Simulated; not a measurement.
# SiH₂O (triplet): wB97M-V, B2PLYP, RPA-PBE over a scan of the distance O1–H3 along a hydrogen transfer, cc-pVDZ

How well do these functionals follow the top wave-function level for SiH₂O (triplet) over a scan of the distance O1–H3 along a hydrogen transfer?

Program: an electronic-structure code, Gaussian basis. Level of theory: cc-pVDZ, all electrons in the functionals, frozen cores in the correlation of double hybrids and RPA. These are calculated values, not measurements.

The runs, in order: wB97M-V, B2PLYP, RPA-PBE, at 0.892 Å; 0.960 Å; 1.054 Å; 1.149 Å; 1.244 Å; 1.339 Å; 1.434 Å; 1.529 Å; 1.624 Å.

16 further runs of the same task are left out: 8 for a known fault of the program, 8 that didn't finish.

## Step 1: The system

The geometry derives from fragments relaxed apart (PBE0/def2-TZVP) and kept rigid, so it is no stationary point. A hydrogen atom is moved between rigid fragments.

4 atoms, charge 0, spin multiplicity 3.

Atoms are counted from 1 here; the program's logs count them from 0.

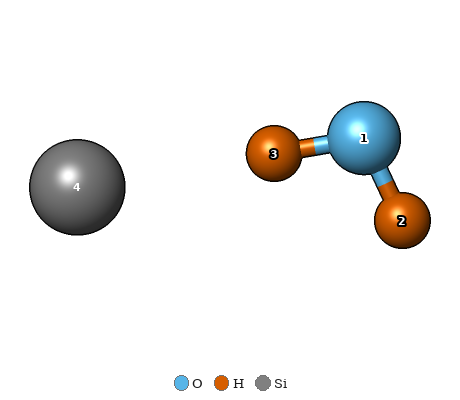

The geometry (oxygen blue, hydrogen orange, silicon grey); atoms are numbered from 1 in the order of the file.

Geometry (Å):

```xyz
4
charge 0, multiplicity 3
O    -0.94356   -0.23164    0.00000
H    -1.19286    0.69493    0.00000
H     0.01597   -0.23164    0.00000
Si    2.12045   -0.23164    0.00000
```

No dispersion term is added; wB97M-V holds VV10 nonlocal correlation.

The geometry shown and the zero of energy belong to the point 0.960 Å. The yardstick, UCCSDT(Q), and other wave-function levels (R restricted, U unrestricted, valence and pair active spaces) come from earlier runs.

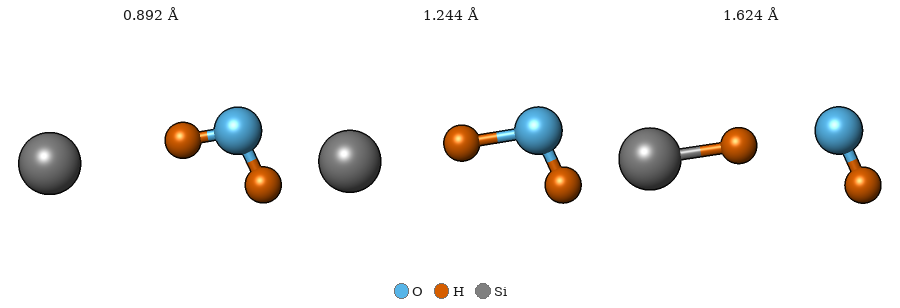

Three points of the scan; sticks are drawn by distance.

## Step 2: wB97M-V, 0.892 Å

Input file in.yaml:

```yaml
crystal:
  periodic: [false, false, false]
  atoms:
    - {symbol: O, position_ang: [-0.926673, -0.231644, 0.000000]}
    - {symbol: H, position_ang: [-1.175982, 0.694932, 0.000000]}
    - {symbol: H, position_ang: [-0.034673, -0.231644, 0.000000]}
    - {symbol: Si, position_ang: [2.137327, -0.231644, 0.000000]}
basis:
  gaussian: {orbitals: cc-pVDZ}
magnetization: {spin_polarized: true, initial_magnetization: 2}
hamiltonian: {xc: {name: wB97M-V}}
output: {orbitals: {seedname: orbitals}}
```

Launch:

```sh
dft run in.yaml --threads 1 --pin off --events-out ev --progress --plain --max-ram 2393MiB
```

Output, cut to the lines that bear on the results:

```text
Functional definition: wB97M-V
  name "wB97M-V"
  cite "Mardirossian & Head-Gordon, J. Chem. Phys. 144, 214110 (2016) doi:10.1063/1.4952647"
  cite "Becke, J. Chem. Phys. 107, 8554 (1997) doi:10.1063/1.475007"
  cite "Vydrov & Van Voorhis, J. Chem. Phys. 133, 244103 (2010) doi:10.1063/1.3521275"
  # Of w^i u^j: cxij and so on, Table III.
[...]
  gx(w, u) = 1 - cx + cx01*u + cx10*w
  gss(w, u) = css00 + css04*u^4 + css10*w + css20*w^2 + css43*w^4*u^3
  gos(w, u) = cos00 + cos10*w + (cos20 + cos21*u)*w^2 + (cos60 + cos61*u)*w^6
[...]
      + integral(e_c_pw_mod_opposite_spin*gos(b97_w_opposite, b97_u_opposite)) + vv10(b, c)
400 factors; integrals over basis functions are off by at most 1.5e-3 eV
128 factors; integrals over basis functions are off by at most 1.5e-5 eV
[...]
mean field -9952.00107757 eV, -365.7292938919 hartree, gradient 3.9e-6 eV, S^2 2.001134; 2 other end points of the search recorded, 0 dependent functions left out
reference -9952.00110675 eV, -365.7292949645 hartree; 13, 11 occupied and 29, 31 virtual orbitals, 400 factors
Total energy: -9952.00110675 eV, -365.7292949645 hartree
```

It took 15 s on 1 thread of Arm Neoverse V1, shared host.

From the report: ⟨S²⟩ of the determinant 2.001 (pure triplet: 2.00).

## Step 3: wB97M-V, 0.960 Å

Input file in.yaml:

```yaml
crystal:
  periodic: [false, false, false]
  atoms:
    - {symbol: O, position_ang: [-0.943555, -0.231644, 0.000000]}
    - {symbol: H, position_ang: [-1.192864, 0.694932, 0.000000]}
    - {symbol: H, position_ang: [0.015974, -0.231644, 0.000000]}
    - {symbol: Si, position_ang: [2.120445, -0.231644, 0.000000]}
basis:
  gaussian: {orbitals: cc-pVDZ}
magnetization: {spin_polarized: true, initial_magnetization: 2}
hamiltonian: {xc: {name: wB97M-V}}
output: {orbitals: {seedname: orbitals}}
```

Launched as before.

Output, cut to the lines that bear on the results:

```text
Functional definition: wB97M-V
  name "wB97M-V"
  cite "Mardirossian & Head-Gordon, J. Chem. Phys. 144, 214110 (2016) doi:10.1063/1.4952647"
  cite "Becke, J. Chem. Phys. 107, 8554 (1997) doi:10.1063/1.475007"
  cite "Vydrov & Van Voorhis, J. Chem. Phys. 133, 244103 (2010) doi:10.1063/1.3521275"
  # Of w^i u^j: cxij and so on, Table III.
[...]
  gx(w, u) = 1 - cx + cx01*u + cx10*w
[...]
401 factors; integrals over basis functions are off by at most 1.4e-3 eV
128 factors; integrals over basis functions are off by at most 1.5e-5 eV
[...]
mean field -9952.16177157 eV, -365.7351992875 hartree, gradient 5.4e-6 eV, S^2 2.001319; 2 other end points of the search recorded, 0 dependent functions left out
reference -9952.16180079 eV, -365.7352003616 hartree; 13, 11 occupied and 29, 31 virtual orbitals, 401 factors
Total energy: -9952.16180079 eV, -365.7352003616 hartree
```

Wall time 10 s (1 thread of Arm Neoverse V1, shared host).

From the report: ⟨S²⟩ of the determinant 2.001 (pure triplet: 2.00).

## Step 4: wB97M-V, 1.054 Å

Input file in.yaml:

```yaml
crystal:
  periodic: [false, false, false]
  atoms:
    - {symbol: O, position_ang: [-0.967173, -0.231644, 0.000000]}
    - {symbol: H, position_ang: [-1.216482, 0.694932, 0.000000]}
    - {symbol: H, position_ang: [0.086827, -0.231644, 0.000000]}
    - {symbol: Si, position_ang: [2.096827, -0.231644, 0.000000]}
basis:
  gaussian: {orbitals: cc-pVDZ}
magnetization: {spin_polarized: true, initial_magnetization: 2}
hamiltonian: {xc: {name: wB97M-V}}
output: {orbitals: {seedname: orbitals}}
```

Launched as before.

Output, cut to the lines that bear on the results:

```text
Functional definition: wB97M-V
  name "wB97M-V"
  cite "Mardirossian & Head-Gordon, J. Chem. Phys. 144, 214110 (2016) doi:10.1063/1.4952647"
  cite "Becke, J. Chem. Phys. 107, 8554 (1997) doi:10.1063/1.475007"
  cite "Vydrov & Van Voorhis, J. Chem. Phys. 133, 244103 (2010) doi:10.1063/1.3521275"
  # Of w^i u^j: cxij and so on, Table III.
[...]
  gx(w, u) = 1 - cx + cx01*u + cx10*w
[...]
401 factors; integrals over basis functions are off by at most 1.5e-3 eV
128 factors; integrals over basis functions are off by at most 1.6e-5 eV
[...]
mean field -9952.01409450 eV, -365.7297722553 hartree, gradient 7.9e-6 eV, S^2 2.001944; 2 other end points of the search recorded, 0 dependent functions left out
reference -9952.01412380 eV, -365.7297733323 hartree; 13, 11 occupied and 29, 31 virtual orbitals, 401 factors
Total energy: -9952.01412380 eV, -365.7297733323 hartree
```

It took 11 s on 1 thread of Arm Neoverse V1, shared host.

From the report: ⟨S²⟩ of the determinant 2.002 (pure triplet: 2.00).

From 0.960 Å: +14.2 kJ/mol.

## Step 5: wB97M-V, 1.149 Å

Input file in.yaml:

```yaml
crystal:
  periodic: [false, false, false]
  atoms:
    - {symbol: O, position_ang: [-0.990923, -0.231644, 0.000000]}
    - {symbol: H, position_ang: [-1.240232, 0.694932, 0.000000]}
    - {symbol: H, position_ang: [0.158077, -0.231644, 0.000000]}
    - {symbol: Si, position_ang: [2.073077, -0.231644, 0.000000]}
basis:
  gaussian: {orbitals: cc-pVDZ}
magnetization: {spin_polarized: true, initial_magnetization: 2}
hamiltonian: {xc: {name: wB97M-V}}
output: {forces: true, orbitals: {seedname: orbitals}}
```

Same command.

Output:

```text
Functional definition: wB97M-V
  name "wB97M-V"
  cite "Mardirossian & Head-Gordon, J. Chem. Phys. 144, 214110 (2016) doi:10.1063/1.4952647"
  cite "Becke, J. Chem. Phys. 107, 8554 (1997) doi:10.1063/1.475007"
  cite "Vydrov & Van Voorhis, J. Chem. Phys. 133, 244103 (2010) doi:10.1063/1.3521275"
  # Of w^i u^j: cxij and so on, Table III.
  parameter omega = 0.3/bohr
  parameter cx = 0.15
  parameter cx01 = 1.007
  parameter cx10 = 0.259
  parameter css00 = 0.443
  parameter css04 = -1.437
  parameter css10 = -4.535
  parameter css20 = -3.390
  parameter css43 = 4.278
  parameter cos00 = 1.000
  parameter cos10 = 1.358
  parameter cos20 = 2.924
  parameter cos21 = -8.812
  parameter cos60 = -1.390
  parameter cos61 = 9.142
  parameter b = 6.0
  parameter c = 0.01
  gx(w, u) = 1 - cx + cx01*u + cx10*w
  gss(w, u) = css00 + css04*u^4 + css10*w + css20*w^2 + css43*w^4*u^3
  gos(w, u) = cos00 + cos10*w + (cos20 + cos21*u)*w^2 + (cos60 + cos61*u)*w^6
  exchange = spin_sum(e_x_unif_sr(omega)*gx(b97_w, b97_u_x)) + cx*exact_x_sr(omega) + exact_x_lr(omega)
  correlation = spin_sum(e_c_pw_mod_same_spin*gss(b97_w, b97_u_same))
      + integral(e_c_pw_mod_opposite_spin*gos(b97_w_opposite, b97_u_opposite)) + vv10(b, c)
401 factors; integrals over basis functions are off by at most 1.6e-3 eV
128 factors; integrals over basis functions are off by at most 1.8e-5 eV
mean field evaluation 1: about -9947.4987 eV, gradient 3.1e1 eV
mean field evaluation 2: about -9939.5749 eV, gradient 5.4e1 eV
mean field evaluation 4: about -9951.6027 eV, gradient 8.2e-1 eV
mean field evaluation 8: about -9951.6582 eV, gradient 9.1e-2 eV
mean field evaluation 16: about -9951.6586 eV, gradient 5.5e-4 eV
mean field evaluation 32: about -9951.6223 eV, gradient 1.2e0 eV
mean field -9951.65855526 eV, -365.7167064294 hartree, gradient 4.1e-6 eV, S^2 2.003581; 2 other end points of the search recorded, 0 dependent functions left out
the calculation of the forces begins
reference -9951.65858467 eV, -365.7167075100 hartree; 13, 11 occupied and 29, 31 virtual orbitals, 401 factors
Total energy: -9951.65858467 eV, -365.7167075100 hartree
Atom 0 at    -0.990923    -0.231644     0.000000 Å, force     3.267734    -0.868695    -0.000000 eV/Å
Atom 1 at    -1.240232     0.694932     0.000000 Å, force     0.221642     0.607671    -0.000000 eV/Å
Atom 2 at     0.158077    -0.231644     0.000000 Å, force    -4.206067     0.231286     0.000000 eV/Å
Atom 3 at     2.073077    -0.231644     0.000000 Å, force     0.716691     0.029738    -0.000000 eV/Å
Dipole moment:     0.385585     0.285113     0.000000 e Å
```

Run time: 11 s. Hardware: 1 thread of Arm Neoverse V1, shared host.

From the report: ⟨S²⟩ of the determinant 2.004 (pure triplet: 2.00).

From 0.960 Å: +48.6 kJ/mol.

## Step 6: wB97M-V, 1.244 Å

Input file in.yaml:

```yaml
crystal:
  periodic: [false, false, false]
  atoms:
    - {symbol: O, position_ang: [-1.014673, -0.231644, 0.000000]}
    - {symbol: H, position_ang: [-1.263982, 0.694932, 0.000000]}
    - {symbol: H, position_ang: [0.229327, -0.231644, 0.000000]}
    - {symbol: Si, position_ang: [2.049327, -0.231644, 0.000000]}
basis:
  gaussian: {orbitals: cc-pVDZ}
magnetization: {spin_polarized: true, initial_magnetization: 2}
hamiltonian: {xc: {name: wB97M-V}}
output: {orbitals: {seedname: orbitals}}
```

Launched as before.

Output, cut to the lines that bear on the results:

```text
Functional definition: wB97M-V
  name "wB97M-V"
  cite "Mardirossian & Head-Gordon, J. Chem. Phys. 144, 214110 (2016) doi:10.1063/1.4952647"
  cite "Becke, J. Chem. Phys. 107, 8554 (1997) doi:10.1063/1.475007"
  cite "Vydrov & Van Voorhis, J. Chem. Phys. 133, 244103 (2010) doi:10.1063/1.3521275"
  # Of w^i u^j: cxij and so on, Table III.
[...]
  gx(w, u) = 1 - cx + cx01*u + cx10*w
[...]
404 factors; integrals over basis functions are off by at most 1.5e-3 eV
128 factors; integrals over basis functions are off by at most 1.2e-5 eV
[...]
mean field -9951.25712910 eV, -365.7019542900 hartree, gradient 1.9e-6 eV, S^2 2.007030; 2 other end points of the search recorded, 0 dependent functions left out
reference -9951.25715861 eV, -365.7019553747 hartree; 13, 11 occupied and 29, 31 virtual orbitals, 404 factors
Total energy: -9951.25715861 eV, -365.7019553747 hartree
```

Wall time 11 s (1 thread of Arm Neoverse V1, shared host).

From the report: ⟨S²⟩ of the determinant 2.007 (pure triplet: 2.00).

From 0.960 Å: +87.3 kJ/mol.

## Step 7: wB97M-V, 1.339 Å

Input file in.yaml:

```yaml
crystal:
  periodic: [false, false, false]
  atoms:
    - {symbol: O, position_ang: [-1.038423, -0.231644, 0.000000]}
    - {symbol: H, position_ang: [-1.287732, 0.694932, 0.000000]}
    - {symbol: H, position_ang: [0.300577, -0.231644, 0.000000]}
    - {symbol: Si, position_ang: [2.025577, -0.231644, 0.000000]}
basis:
  gaussian: {orbitals: cc-pVDZ}
magnetization: {spin_polarized: true, initial_magnetization: 2}
hamiltonian: {xc: {name: wB97M-V}}
output: {forces: true, orbitals: {seedname: orbitals}}
```

The command is unchanged.

Output:

```text
Functional definition: wB97M-V
  name "wB97M-V"
  cite "Mardirossian & Head-Gordon, J. Chem. Phys. 144, 214110 (2016) doi:10.1063/1.4952647"
  cite "Becke, J. Chem. Phys. 107, 8554 (1997) doi:10.1063/1.475007"
  cite "Vydrov & Van Voorhis, J. Chem. Phys. 133, 244103 (2010) doi:10.1063/1.3521275"
  # Of w^i u^j: cxij and so on, Table III.
  parameter omega = 0.3/bohr
  parameter cx = 0.15
  parameter cx01 = 1.007
  parameter cx10 = 0.259
  parameter css00 = 0.443
  parameter css04 = -1.437
  parameter css10 = -4.535
  parameter css20 = -3.390
  parameter css43 = 4.278
  parameter cos00 = 1.000
  parameter cos10 = 1.358
  parameter cos20 = 2.924
  parameter cos21 = -8.812
  parameter cos60 = -1.390
  parameter cos61 = 9.142
  parameter b = 6.0
  parameter c = 0.01
  gx(w, u) = 1 - cx + cx01*u + cx10*w
  gss(w, u) = css00 + css04*u^4 + css10*w + css20*w^2 + css43*w^4*u^3
  gos(w, u) = cos00 + cos10*w + (cos20 + cos21*u)*w^2 + (cos60 + cos61*u)*w^6
  exchange = spin_sum(e_x_unif_sr(omega)*gx(b97_w, b97_u_x)) + cx*exact_x_sr(omega) + exact_x_lr(omega)
  correlation = spin_sum(e_c_pw_mod_same_spin*gss(b97_w, b97_u_same))
      + integral(e_c_pw_mod_opposite_spin*gos(b97_w_opposite, b97_u_opposite)) + vv10(b, c)
402 factors; integrals over basis functions are off by at most 1.5e-3 eV
128 factors; integrals over basis functions are off by at most 1.2e-5 eV
mean field evaluation 1: about -9945.9231 eV, gradient 3.3e1 eV
mean field evaluation 2: about -9894.6653 eV, gradient 9.3e1 eV
mean field evaluation 4: about -9950.7912 eV, gradient 2.0e0 eV
mean field evaluation 8: about -9950.9041 eV, gradient 5.1e-1 eV
mean field evaluation 16: about -9950.9112 eV, gradient 2.0e-3 eV
mean field evaluation 32: about -9950.9096 eV, gradient 3.5e-2 eV
mean field -9950.91115367 eV, -365.6892399274 hartree, gradient 4.2e-6 eV, S^2 2.011465; 2 other end points of the search recorded, 0 dependent functions left out
the calculation of the forces begins
reference -9950.91118328 eV, -365.6892410158 hartree; 13, 11 occupied and 29, 31 virtual orbitals, 402 factors
Total energy: -9950.91118328 eV, -365.6892410158 hartree
Atom 0 at    -1.038423    -0.231644     0.000000 Å, force     2.496589    -1.077284    -0.000000 eV/Å
Atom 1 at    -1.287732     0.694932     0.000000 Å, force     0.215512     0.822012     0.000000 eV/Å
Atom 2 at     0.300577    -0.231644     0.000000 Å, force    -3.134483     0.218857     0.000000 eV/Å
Atom 3 at     2.025577    -0.231644     0.000000 Å, force     0.422382     0.036414    -0.000000 eV/Å
Dipole moment:     0.417356     0.281651    -0.000000 e Å
```

Wall time 12 s (1 thread of Arm Neoverse V1, shared host).

From the report: ⟨S²⟩ of the determinant 2.011 (pure triplet: 2.00).

From 0.960 Å: +120.7 kJ/mol.

## Step 8: wB97M-V, 1.434 Å

Input file in.yaml:

```yaml
crystal:
  periodic: [false, false, false]
  atoms:
    - {symbol: O, position_ang: [-1.062173, -0.231644, 0.000000]}
    - {symbol: H, position_ang: [-1.311482, 0.694932, 0.000000]}
    - {symbol: H, position_ang: [0.371827, -0.231644, 0.000000]}
    - {symbol: Si, position_ang: [2.001827, -0.231644, 0.000000]}
basis:
  gaussian: {orbitals: cc-pVDZ}
magnetization: {spin_polarized: true, initial_magnetization: 2}
hamiltonian: {xc: {name: wB97M-V}}
output: {orbitals: {seedname: orbitals}}
```

Launched as before.

Output, cut to the lines that bear on the results:

```text
Functional definition: wB97M-V
  name "wB97M-V"
  cite "Mardirossian & Head-Gordon, J. Chem. Phys. 144, 214110 (2016) doi:10.1063/1.4952647"
  cite "Becke, J. Chem. Phys. 107, 8554 (1997) doi:10.1063/1.475007"
  cite "Vydrov & Van Voorhis, J. Chem. Phys. 133, 244103 (2010) doi:10.1063/1.3521275"
  # Of w^i u^j: cxij and so on, Table III.
[...]
  gx(w, u) = 1 - cx + cx01*u + cx10*w
[...]
402 factors; integrals over basis functions are off by at most 1.5e-3 eV
128 factors; integrals over basis functions are off by at most 1.4e-5 eV
[...]
mean field -9950.66368503 eV, -365.6801456229 hartree, gradient 8.8e-6 eV, S^2 2.012964; 3 other end points of the search recorded, 0 dependent functions left out
reference -9950.66371470 eV, -365.6801467130 hartree; 13, 11 occupied and 29, 31 virtual orbitals, 402 factors
Total energy: -9950.66371470 eV, -365.6801467130 hartree
```

Wall time 11 s (1 thread of Arm Neoverse V1, shared host).

From the report: ⟨S²⟩ of the determinant 2.013 (pure triplet: 2.00).

From 0.960 Å: +144.5 kJ/mol.

## Step 9: wB97M-V, 1.529 Å

Input file in.yaml:

```yaml
crystal:
  periodic: [false, false, false]
  atoms:
    - {symbol: O, position_ang: [-1.085923, -0.231644, 0.000000]}
    - {symbol: H, position_ang: [-1.335232, 0.694932, 0.000000]}
    - {symbol: H, position_ang: [0.443077, -0.231644, 0.000000]}
    - {symbol: Si, position_ang: [1.978077, -0.231644, 0.000000]}
basis:
  gaussian: {orbitals: cc-pVDZ}
magnetization: {spin_polarized: true, initial_magnetization: 2}
hamiltonian: {xc: {name: wB97M-V}}
output: {orbitals: {seedname: orbitals}}
```

Launched as before.

Output, cut to the lines that bear on the results:

```text
Functional definition: wB97M-V
  name "wB97M-V"
  cite "Mardirossian & Head-Gordon, J. Chem. Phys. 144, 214110 (2016) doi:10.1063/1.4952647"
  cite "Becke, J. Chem. Phys. 107, 8554 (1997) doi:10.1063/1.475007"
  cite "Vydrov & Van Voorhis, J. Chem. Phys. 133, 244103 (2010) doi:10.1063/1.3521275"
  # Of w^i u^j: cxij and so on, Table III.
[...]
  gx(w, u) = 1 - cx + cx01*u + cx10*w
[...]
401 factors; integrals over basis functions are off by at most 1.5e-3 eV
128 factors; integrals over basis functions are off by at most 1.8e-5 eV
[...]
mean field -9950.48126937 eV, -365.6734419709 hartree, gradient 6.8e-6 eV, S^2 2.010550; 3 other end points of the search recorded, 0 dependent functions left out
reference -9950.48129901 eV, -365.6734430601 hartree; 13, 11 occupied and 29, 31 virtual orbitals, 401 factors
Total energy: -9950.48129901 eV, -365.6734430601 hartree
```

Wall time 10 s (1 thread of Arm Neoverse V1, shared host).

From the report: ⟨S²⟩ of the determinant 2.011 (pure triplet: 2.00).

From 0.960 Å: +162.1 kJ/mol.

## Step 10: wB97M-V, 1.624 Å

Input file in.yaml:

```yaml
crystal:
  periodic: [false, false, false]
  atoms:
    - {symbol: O, position_ang: [-1.109673, -0.231644, 0.000000]}
    - {symbol: H, position_ang: [-1.358982, 0.694932, 0.000000]}
    - {symbol: H, position_ang: [0.514327, -0.231644, 0.000000]}
    - {symbol: Si, position_ang: [1.954327, -0.231644, 0.000000]}
basis:
  gaussian: {orbitals: cc-pVDZ}
magnetization: {spin_polarized: true, initial_magnetization: 2}
hamiltonian: {xc: {name: wB97M-V}}
output: {orbitals: {seedname: orbitals}}
```

Launched as before.

Output, cut to the lines that bear on the results:

```text
Functional definition: wB97M-V
  name "wB97M-V"
  cite "Mardirossian & Head-Gordon, J. Chem. Phys. 144, 214110 (2016) doi:10.1063/1.4952647"
  cite "Becke, J. Chem. Phys. 107, 8554 (1997) doi:10.1063/1.475007"
  cite "Vydrov & Van Voorhis, J. Chem. Phys. 133, 244103 (2010) doi:10.1063/1.3521275"
  # Of w^i u^j: cxij and so on, Table III.
[...]
  gx(w, u) = 1 - cx + cx01*u + cx10*w
[...]
401 factors; integrals over basis functions are off by at most 1.5e-3 eV
128 factors; integrals over basis functions are off by at most 1.6e-5 eV
[...]
mean field -9950.27446520 eV, -365.6658420580 hartree, gradient 2.9e-6 eV, S^2 2.007425; 2 other end points of the search recorded, 0 dependent functions left out
reference -9950.27449476 eV, -365.6658431440 hartree; 13, 11 occupied and 29, 31 virtual orbitals, 401 factors
Total energy: -9950.27449476 eV, -365.6658431440 hartree
```

Run time: 9.5 s. Hardware: 1 thread of Arm Neoverse V1, shared host.

From the report: ⟨S²⟩ of the determinant 2.007 (pure triplet: 2.00).

From 0.960 Å: +182.1 kJ/mol.

## Step 11: B2PLYP, 0.892 Å

Input file in.yaml:

```yaml
crystal:
  periodic: [false, false, false]
  atoms:
    - {symbol: O, position_ang: [-0.926673, -0.231644, 0.000000]}
    - {symbol: H, position_ang: [-1.175982, 0.694932, 0.000000]}
    - {symbol: H, position_ang: [-0.034673, -0.231644, 0.000000]}
    - {symbol: Si, position_ang: [2.137327, -0.231644, 0.000000]}
basis:
  gaussian: {orbitals: cc-pVDZ}
magnetization: {spin_polarized: true, initial_magnetization: 2}
hamiltonian: {xc: {name: B2PLYP}}
correlation: {electrons: outside_noble_gas}
```

The command is unchanged.

Output, cut to the lines that bear on the results:

```text
Functional definition: B2PLYP
  name "B2PLYP"
  cite "Grimme, J. Chem. Phys. 124, 034108 (2006) doi:10.1063/1.2148954"
  cite "Becke, Phys. Rev. A 38, 3098 (1988) doi:10.1103/PhysRevA.38.3098"
  cite "Lee, Yang & Parr, Phys. Rev. B 37, 785 (1988) doi:10.1103/PhysRevB.37.785"
[...]
400 factors; integrals over basis functions are off by at most 1.5e-3 eV
[...]
mean field -9945.98574990 eV, -365.5082346777 hartree, gradient 1.8e-6 eV, S^2 2.005835; 4 other end points of the search recorded, 0 dependent functions left out
6 core orbitals not correlated: weight in the atoms' cores, before any rotation towards them, 1.000 or more for the frozen orbitals, at most 0.000 for the correlated occupied ones
reference -9945.98585902 eV, -365.5082386875 hartree; 7, 5 occupied and 29, 31 virtual orbitals, 400 factors
second order -8.20466828 eV of doubles, -0.00000000 eV of singles
Total energy: -9948.20111945 eV, -365.5896480069 hartree
```

It took 3.6 s on 1 thread of Arm Neoverse V1, shared host.

From the report: ⟨S²⟩ of the determinant 2.006 (pure triplet: 2.00).

[end of part 1 of 3]
